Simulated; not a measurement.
# The (110) face of bcc W (6-atom slab): surface electronic structure, part 2 of 3

How far below the vacuum do the levels of the (110) face of bcc W (6-atom slab) lie, and where along the normal do they sit? Spin–orbit coupling is left out of the bands unless a step names it.

What experiments report for this system:
- Work function, clean W(110), literature thermionic value: 5.25 eV (thermionic emission (literature); single crystal used for calibration; Literature thermionic value used here to calibrate the spectrometer). Quoted in “Viable thermionic emission from graphene-covered metals”, 2012, arxiv:1204.5260.
- Relaxation, clean W(110), change of second interlayer spacing d23: 0 % (earlier experiment quoted in table; clean W(110) surface; quoted from earlier experiment, printed as 0 without uncertainty; caption gives percentage of the bulk lattice constant). Quoted in “Strain relaxation in small adsorbate islands: O on W(110)”, 2008, arxiv:0804.3953.
- Band energy, binding energy below Fermi level of the surface-state Dirac point at kx = 0.40 A^-1, ky = 0, in the projected bulk gap: 0.84 eV (spin-resolved time-of-flight momentum microscopy (ARPES); clean W(110) single-crystal surface; Crossing energy read from momentum-microscopy sections; another surface band crosses the cone slightly below the Dirac point.). “Spin texture of time-reversal symmetry invariant surface states on W(110)”, 2016, pmc:4942615.

DFT, PBEsol, plane-wave PAW, scalar-relativistic; PAW set soft_1.

So far, work function, upper face (eV): step 3 (relaxing the atoms) 4.89.

**4. Layer-resolved bands, DOS and potential**

This is the main run. States are solved along the surface zone's path and weighed by where they lie along the normal, since photoemission sees the top layers.

Contents of input.yaml:

```yaml
crystal:
  lattice:
    - [2.7407019351, 0.0, 0.0]
    - [-3.6542692468, 2.5839585647, 0.0]
    - [0.0, 0.0, 27.1888687968]
  atoms:
    - { symbol: W, position: [1.0, 1.0, 0.7019253463] }
    - { symbol: W, position: [1.0, 0.5, 0.6232113808] }
    - { symbol: W, position: [1.0, 1.0, 0.541152388] }
    - { symbol: W, position: [1.0, 0.5, 0.458847612] }
    - { symbol: W, position: [1.0, 1.0, 0.3767886192] }
    - { symbol: W, position: [1.0, 0.5, 0.2980746537] }
kpoints:
  mp_grid: { grid: [24, 24, 1] }
scf:
  occupations: { method: fermi_dirac, width: 0.05 }
  n_extra_bands: 8
hamiltonian:
  xc: pbesol
  pseudopotentials: { kind: paw, paw: { folder: soft_1 }, xc_functional: pbe }
output:
  forces: true
  write_potential: true
  volumetric_format: []
  dos:
    projected: true
    de: 0.05
    e_range: [-30, 12]
    method: { smearing: { sigma: 0.15, scheme: gaussian } }
  eigenstates:
    kpoints:
      - [0.5, 0.0, 0.0]
      - [0.45833333, 0.0, 0.0]
      - [0.41666667, 0.0, 0.0]
      - [0.375, 0.0, 0.0]
      - [0.33333333, 0.0, 0.0]
      - [0.29166667, 0.0, 0.0]
      # [... 32 more points ...]
      - [0.05, 0.05, 0.0]
      - [0.025, 0.025, 0.0]
    e_range: [-8.0, 4.0]
    unfold:
      supercell_matrix: [[1, 0, 0], [0, 1, 0], [0, 0, 1]]
      layers:
        axis: 3
        edges: [0.150956, 0.417818, 0.417918, 0.582082, 0.582182, 0.849044]
```

Launch:

```sh
dft run input.yaml --threads 4 --pin off --max-ram 14336MiB --backend cpu --events-out ev --progress --plain --runs-dir out
```

Numbers of over 12 decimals in the logs are rounded to 6 here.

The program printed:

```text
[...]
Crystal: 6 atoms, lattice volume = 192.548 Å³
Basis set: ecut = 420 eV, 3821 PW (Γ), exchange–correlation on 40×60×384 points (8 copies of the dense FFT grid, shifted against one another)
Bands: 50, of which v1, the nominal top of the filled ones, is band 42 counted from 1 (41 counted from 0)
Symmetry: 8 space group operations
[...]
k-points: 157 of 576
[...]
SCF iter   1: F=—  HF=-61544.840251 eV  |F-HF|=—  |Δ(HF+E_count)|=         —  Δρ=4.82e-2  dr2=2.19e1  ethr=3.10e-3  ⟨swp⟩=9.9  Hψ=38819  notcnv=0  defer=4
[...]
SCF iter  10: F=-61542.358045 eV  HF=-61542.358045 eV  |F-HF|=7.31e-9  |Δ(HF+E_count)|=   1.25e-7  Δρ=3.08e-6  dr2=2.90e-8  ethr=1.19e-10  ⟨swp⟩=19.2  Hψ=68240  notcnv=0
SCF 1 converged in 10 iterations: F = -61542.358045 eV  dr2 = 2.90e-8
[...]
SCF converged after 10 iterations
Free energy (F): -61542.358045 eV
[...]
Internal energy: -61542.329460 eV  (E = F + TS)
E sigma→0 (E₀):  -61542.343752 eV
Entropy (-TS):   -0.028585 eV (-4.764 meV/atom)
Fermi energy:    8.589589 eV
[...]
--- Forces (eV/Å), atoms counted from 1 ---
  atom   1  W     -0.00000000     0.00000000    -0.01664884
  atom   2  W      0.00000000     0.00000000     0.01851887
  atom   3  W      0.00000000    -0.00000000    -0.13708746
  atom   4  W     -0.00000000     0.00000000     0.13708746
  atom   5  W      0.00000000     0.00000000    -0.01851887
  atom   6  W      0.00000000    -0.00000000     0.01664884
  max |Σ_I F_I| component: 1.39e-17 eV/Å
--- Band table (eV; the first three rows and the last of 157) ---
  k-point 0: bands = [... 38 lower, 7.3902, 7.3970, 7.4520, 7.4696, 8.1243, 8.7372, 9.3572, 9.4676, ... 4 higher]
  k-point 1: bands = [... 38 lower, 7.2810, 7.3798, 7.4275, 7.5922, 8.2135, 8.6336, 9.2148, 9.5423, ... 4 higher]
  k-point 2: bands = [... 38 lower, 7.1536, 7.2170, 7.5795, 7.7798, 8.3769, 8.4217, 8.8770, 9.7269, ... 4 higher]
  k-point 156: bands = [... 38 lower, 8.8861, 9.1408, 9.2424, 9.6892, 9.8809, 10.3492, 10.4855, 11.1134, ... 4 higher]
```

Elapsed: 69 s, on 4 threads of Intel Xeon at 2.50GHz (Skylake/Cascade Lake), shared host; peak memory 1.3 GiB.

Numbers from this step:

- free energy: -61542.3580 eV
- energy at zero smearing: -61542.3438 eV
- smearing term TS: 0.02858 eV
- Fermi energy: 8.590 eV
- zero of energy: Fermi level
- share of occupied states in no projected shell: 0.0225 of the occupied states in the window
- DOS at the Fermi level: 3.511 states/eV/cell
- work function, upper face: 4.886 eV
- work function, lower face: 4.886 eV

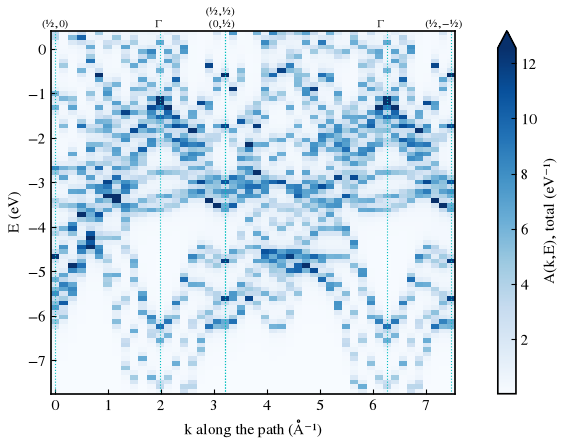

A(k,E), total over k along the path and E. Zero: Fermi level.

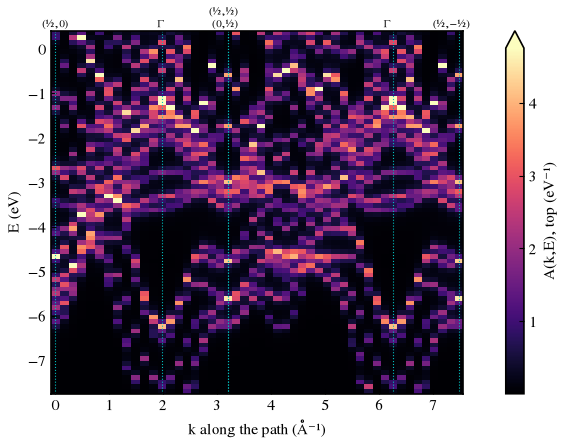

A(k,E), top over k along the path and E. Zero: Fermi level.

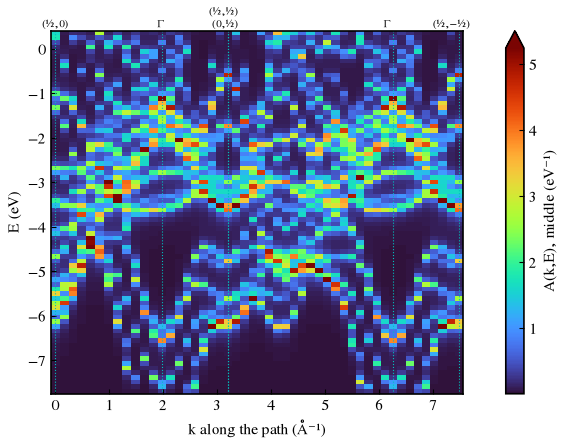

A(k,E), middle over k along the path and E. Zero: Fermi level.

Peaks of A(k,E) at the labelled points: for each region the eleven nearest the zero at most, each over 6 % of that point's highest, and the highest may be left out; weight and spread sum the levels within three half widths or 0.3 eV, so near peaks share levels. Peaks of the spectral function, the first 40 of 87 rows:

| point | weight on | E (eV) | A (1/eV) | weight near the peak | rms spread of levels (eV) |
| --- | --- | --- | --- | --- | --- |
| (½,0) | total | -1.34 | 6.51 | 1 | 0 |
| (½,0) | total | -1.02 | 6.504 | 1 | 0 |
| (½,0) | total | 0.3 | 6.788 | 2 | 0.127 |
| (½,0) | top | -1.34 | 2.001 | 0.307 | 0 |
| (½,0) | top | -1.02 | 2.036 | 0.313 | 0 |
| (½,0) | top | 0.3 | 1.731 | 0.552 | 0.127 |
| (½,0) | middle | -1.34 | 2.507 | 0.386 | 0 |
| (½,0) | middle | -1.02 | 2.429 | 0.373 | 0 |
| (½,0) | middle | 0.3 | 3.322 | 0.895 | 0.127 |
| Γ | total | -2.1 | 6.83 | 2 | 0.146 |
| Γ | total | -1.8 | 7.158 | 3 | 0.118 |
| Γ | total | -1.56 | 11.29 | 4 | 0.178 |
| Γ | total | -1.3 | 10.2 | 7 | 0.177 |
| Γ | total | -1.18 | 19.02 | 5 | 0.066 |
| Γ | total | -0.46 | 6.572 | 1 | 0 |
| Γ | total | 0.14 | 6.428 | 1 | 0 |
| Γ | top | -2.76 | 1.831 | 0.285 | 0 |
| Γ | top | -2.1 | 1.711 | 0.548 | 0.145 |
| Γ | top | -1.8 | 2.163 | 0.947 | 0.121 |
| Γ | top | -1.54 | 3.923 | 1.266 | 0.176 |
| Γ | top | -1.2 | 7.103 | 1.745 | 0.062 |
| Γ | top | -0.46 | 2.85 | 0.437 | 0 |
| Γ | top | 0.14 | 2.803 | 0.439 | 0 |
| Γ | middle | -2.1 | 3.406 | 0.902 | 0.144 |
| Γ | middle | -1.8 | 2.823 | 1.104 | 0.109 |
| Γ | middle | -1.58 | 4.603 | 1.466 | 0.18 |
| Γ | middle | -1.3 | 3.191 | 2.218 | 0.196 |
| Γ | middle | -1.14 | 6.312 | 1.507 | 0.074 |
| Γ | middle | -0.46 | 0.871 | 0.125 | 0 |
| Γ | middle | 0.14 | 0.807 | 0.12 | 0 |
| (0,½) | total | -4.76 | 12.8 | 2 | 0 |
| (0,½) | total | -3.58 | 12.79 | 2 | 0 |
| (0,½) | total | -3.24 | 13.18 | 4 | 0.14 |
| (0,½) | total | -2.96 | 12.92 | 4 | 0.14 |
| (0,½) | total | -1.76 | 12.73 | 2 | 0 |
| (0,½) | total | -0.6 | 12.71 | 2 | 0 |
| (0,½) | top | -4.76 | 4.6 | 0.72 | 0 |
| (0,½) | top | -3.58 | 2.479 | 0.374 | 0 |
| (0,½) | top | -3.24 | 5.244 | 1.581 | 0.14 |
| (0,½) | top | -2.96 | 4.987 | 1.581 | 0.14 |

The DOS has structure finer than the step of the table below, so its rows give means over 1 eV, whole bins alone (the curve runs from -11.3 to 0.125 eV). Peaks (eV: height): total -4.7: 6.43, -3.1: 9.41, -2.1: 8.39; W 5d -4.6: 5.29, -3.1: 8.94, -2.1: 7.36; W 6s -6.1: 1.50, -2.0: 0.730; W 6p* -4.6: 0.132, -2.9: 0.235, -1.9: 0.380, -0.8: 0.341.

* holds the states left over by the projection beside any projected weight of its own. The DOS by E, zero at the Fermi level; means over each step; values in states/eV/cell:

| E (eV) | total | W 5d | W 6s | W 6p* |
| --- | --- | --- | --- | --- |
| -10 | 0.00649 | 1.0e-5 | 0.00642 | 5.9e-5 |
| -9 | 0.225 | 0.00221 | 0.219 | 0.00408 |
| -8 | 0.470 | 0.0213 | 0.435 | 0.0141 |
| -7 | 0.876 | 0.137 | 0.709 | 0.0299 |
| -6 | 3.06 | 1.77 | 1.23 | 0.0600 |
| -5 | 5.37 | 4.20 | 1.07 | 0.105 |
| -4 | 4.14 | 3.73 | 0.312 | 0.0906 |
| -3 | 8.10 | 7.69 | 0.211 | 0.197 |
| -2 | 7.41 | 6.51 | 0.587 | 0.313 |
| -1 | 4.68 | 3.88 | 0.487 | 0.309 |

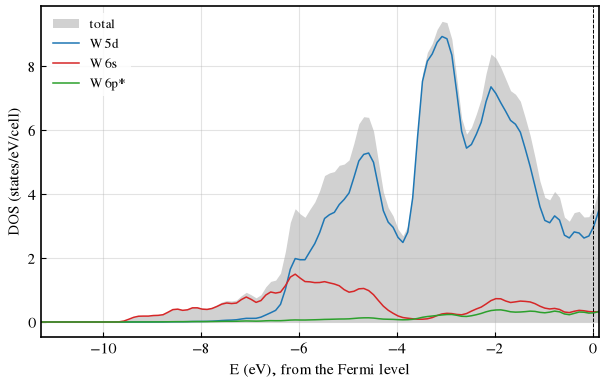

DOS, plotted against E.

This run's widths, added to any smearing of the DOS itself: Gaussian 0.45 eV, Lorentzian 0.2 eV plus 0.03 an eV of depth. Intensity against binding energy, zero at the Fermi level; values in % of the maximum within 13 eV:

| binding energy (eV) | 21.2 eV | 100 eV | 250 eV | 1486.7 eV | 9251.7 eV |
| --- | --- | --- | --- | --- | --- |
| 0 | 21.1 | 22.5 | 22.4 | 21.0 | 22.1 |
| 2 | 87.5 | 89.6 | 90.5 | 87.9 | 90.8 |
| 4 | 50.6 | 50.9 | 52.2 | 51.1 | 52.9 |
| 6 | 24.3 | 25.2 | 31.7 | 26.9 | 35.2 |
| 8 | 1.58 | 2.20 | 4.49 | 2.52 | 5.76 |
| 10 | 0.499 | 0.559 | 0.787 | 0.593 | 0.915 |

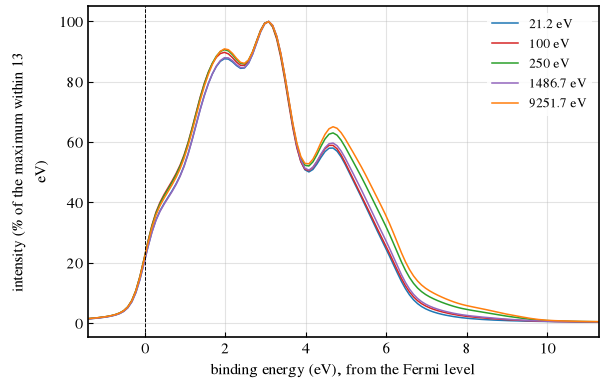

Intensity against binding energy.

Maxima picked by a test of local sharpness, so broad peaks and shoulders can be missing; peaks within 0.45 eV of a curve's cut are left out. Valence peaks, by row:

| photon energy (eV) | binding energy (eV) | height (% of the maximum within 13 eV) | main shell | its share (%) |
| --- | --- | --- | --- | --- |
| 21.2 | 4.65 | 58.11 | W 5d | 99.77 |
| 21.2 | 3.05 | 100 | W 5d | 99.86 |
| 21.2 | 2 | 87.65 | W 5d | 99.73 |
| 100 | 4.6 | 59.01 | W 5d | 97.42 |
| 100 | 3.05 | 100 | W 5d | 99.42 |
| 100 | 1.95 | 89.7 | W 5d | 98.64 |
| 250 | 4.65 | 63.04 | W 5d | 89.95 |
| 250 | 3.05 | 100 | W 5d | 97.76 |
| 250 | 2 | 90.59 | W 5d | 94.76 |
| 1487 | 4.65 | 59.72 | W 5d | 96.62 |
| 1487 | 3.05 | 100 | W 5d | 99.25 |
| 1487 | 2 | 88.01 | W 5d | 98.19 |
| 9252 | 4.7 | 65.05 | W 5d | 86.32 |
| 9252 | 3.05 | 100 | W 5d | 96.91 |
| 9252 | 2 | 90.91 | W 5d | 92.7 |

The planar mean, electrostatic potential oscillates, so the rows of the table below give means over windows of 2.19 Å about each position, cut where the curve ends. Its maxima inside the range that stand out by 2 % of the span (Å: eV): 9.2: -3.66, 11.3: -2.86, 13.6: -2.65, 15.9: -2.86, 18.0: -3.66. Its minima: 8.1: -18.2, 10.2: -18.7, 12.5: -18.6, 14.7: -18.6, 17.0: -18.7, 19.1: -18.2.

From the Fermi level. Planar mean, electrostatic potential against z; means over each step:

| z (Å) | planar mean, electrostatic potential (eV) |
| --- | --- |
| 1.09 | 4.89 |
| 3.29 | 4.88 |
| 5.48 | 4.55 |
| 7.67 | -9.61 |
| 9.86 | -11.9 |
| 12.05 | -11.4 |
| 14.24 | -11.3 |
| 16.43 | -11.5 |
| 18.62 | -11.6 |
| 20.81 | 1.89 |
| 23.00 | 4.87 |
| 25.19 | 4.89 |

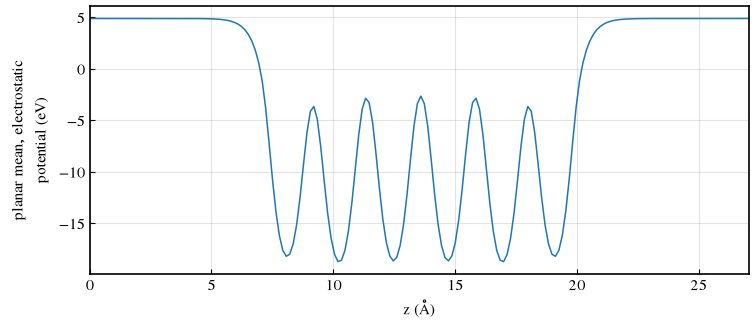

Planar mean, electrostatic potential, plotted against z.

Shapes are the site's partial DOS without matrix elements, which overweights lines from ligand s bands. The intensity, W L-beta5 by emission energy less the core level's binding energy, zero at the Fermi level; read off at these points:

| emission energy less the core level's binding energy (eV) | intensity, W L-beta5 (% of the unpolarised maximum) |
| --- | --- |
| -11.0 | 12.9 |
| -10.0 | 16.7 |
| -9.0 | 22.5 |
| -8.0 | 31.1 |
| -7.0 | 43.7 |
| -6.0 | 60.1 |
| -5.0 | 77.7 |
| -4.0 | 92.4 |
| -3.0 | 99.8 |
| -2.8 | 100.0 |
| -2.0 | 95.9 |
| -1.0 | 81.2 |
| 0.0 | 61.6 |
| 1.0 | 43.7 |

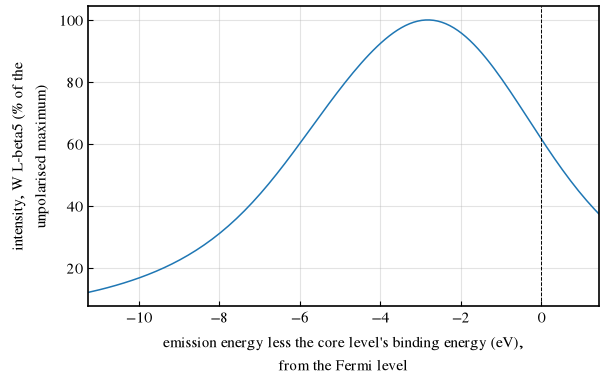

Intensity, W L-beta5, plotted against emission energy less the core level's binding energy.

Window up to 0.1 eV. Shell moments, by row:

| element | shell | occupied states an atom | centre of occupied part (eV) | rms width of occupied part (eV) | centre up to the window's top (eV) | rms width up to the window's top (eV) |
| --- | --- | --- | --- | --- | --- | --- |
| W | 6s | 0.9059 | -4.929 | 2.329 | -4.862 | 2.384 |
| W | 6p* | 0.2107 | -2.489 | 1.855 | -2.349 | 1.898 |
| W | 5d | 4.885 | -3.001 | 1.551 | -2.922 | 1.607 |

Recipe: projected DOS times atomic cross section and asymmetry factor (unpolarised light, 54.7° from the beam), occupied states only, Fermi edge at 300 K, a Lorentzian width of 0.2 eV growing by 0.03 eV per eV of binding energy, and a resolution of 0.45 eV. Each atom is damped by exp[−depth/(λ cos θ)], θ = 0° from the normal, λ from the universal curve. Curves are cut 10 eV under the photon energy, above any shell that the free atom's threshold puts out of reach, or at the lower edge of the window: 11.2 eV at 21.2 eV, 11.3 eV at 100 eV, 11.3 eV at 250 eV, 11.3 eV at 1486.7 eV and 11.3 eV at 9251.7 eV. A star in tables and legends marks shells that hold the states left over by the projection (2.2 % of the filled ones), a stand-in for orbitals that the files don't project on. Matrix elements of the solid and inelastic losses aren't modelled, nor non-dipole terms, which matter above 3 keV.

Share of each shell in the spectrum's area (%), by photon energy:

| shell | 21.2 eV | 100 eV | 250 eV | 1486.7 eV | 9251.7 eV |
| --- | --- | --- | --- | --- | --- |
| W 6s | 0.1 | 2.2 | 8.9 | 3.0 | 12.1 |
| W 5d | 99.7 | 97.5 | 90.5 | 96.7 | 87.1 |

Regions along c: top from 15.8 to 23.1 Å, middle from 11.4 to 15.8 Å.

States with weight above 0.08 nearest the zero at (½,0) of the zone, within the window kept, -7.6 to 0.4 eV (levels that the program groups as degenerate share a row):

| E (eV) | weight, total | weight, top | weight, middle |
| --- | --- | --- | --- |
| -5.17 | 1.00 | 0.42 | 0.16 |
| -4.67 | 1.00 | 0.40 | 0.21 |
| -4.65 | 1.00 | 0.40 | 0.19 |
| -4.10 | 1.00 | 0.32 | 0.36 |
| -3.45 | 1.00 | 0.24 | 0.52 |
| -2.74 | 1.00 | 0.43 | 0.14 |
| -2.70 | 1.00 | 0.32 | 0.35 |
| -1.33 | 1.00 | 0.31 | 0.39 |
| -1.02 | 1.00 | 0.31 | 0.37 |
| 0.30 | 1.00 | 0.25 | 0.50 |

States with weight above 0.08 nearest the zero at Γ of the zone, within the window kept, -7.6 to 0.4 eV (levels that the program groups as degenerate share a row):

| E (eV) | weight, total | weight, top | weight, middle |
| --- | --- | --- | --- |
| -1.81 | 1.00 | 0.30 | 0.39 |
| -1.59 | 1.00 | 0.17 | 0.65 |
| -1.54 | 1.00 | 0.47 | 0.06 |
| -1.31 | 1.00 | 0.32 | 0.36 |
| -1.20 | 1.00 | 0.47 | 0.07 |
| -1.19 | 1.00 | 0.40 | 0.21 |
| -1.14 | 1.00 | 0.25 | 0.51 |
| -1.12 | 1.00 | 0.32 | 0.37 |
| -0.47 | 1.00 | 0.44 | 0.12 |
| 0.15 | 1.00 | 0.44 | 0.12 |

States with weight above 0.08 nearest the zero at (0,½) of the zone, within the window kept, -7.6 to 0.4 eV (levels that the program groups as degenerate share a row):

| E (eV) | weight, total | weight, top | weight, middle |
| --- | --- | --- | --- |
| -6.18 | 2.00 | 0.47 | 1.05 |
| -5.62 | 2.00 | 0.78 | 0.45 |
| -4.76 | 2.00 | 0.72 | 0.56 |
| -3.57 | 2.00 | 0.37 | 1.25 |
| -3.25 | 2.00 | 0.81 | 0.39 |
| -2.97 | 2.00 | 0.77 | 0.45 |
| -1.76 | 2.00 | 0.66 | 0.67 |
| -0.60 | 2.00 | 0.62 | 0.76 |

States with weight above 0.08 nearest the zero at (½,½) of the zone, within the window kept, -7.6 to 0.4 eV (levels that the program groups as degenerate share a row):

| E (eV) | weight, total | weight, top | weight, middle |
| --- | --- | --- | --- |
| -6.18 | 2.00 | 0.47 | 1.05 |
| -5.62 | 2.00 | 0.78 | 0.45 |
| -4.76 | 2.00 | 0.72 | 0.56 |
| -3.57 | 2.00 | 0.37 | 1.25 |
| -3.25 | 2.00 | 0.81 | 0.39 |
| -2.97 | 2.00 | 0.77 | 0.45 |
| -1.76 | 2.00 | 0.66 | 0.67 |
| -0.60 | 2.00 | 0.62 | 0.76 |

The largest force component on a free atom is 0.019 eV/Å, so the atoms are at rest for these settings too. At the Fermi level the DOS is 3.51 states/eV a cell, and on the broadened curves W 5d holds 83 % of the total there.

[end of part 2 of 3]

[Logs are printed without paths, hosts, clocks, repeated set-up lines and the standing remarks that a program may print on its own settings, such as how far it seeks lower states.]

[Hosts, paths, dates, database ids (printed as entryN), source tags and the programs' standing remarks are cut or masked in the printed files.]

[Maps of the electrostatic potential energy from the program leave out the sawtooth potential of an applied field or a dipole correction, so their vacuum need not be flat; work functions include it.]
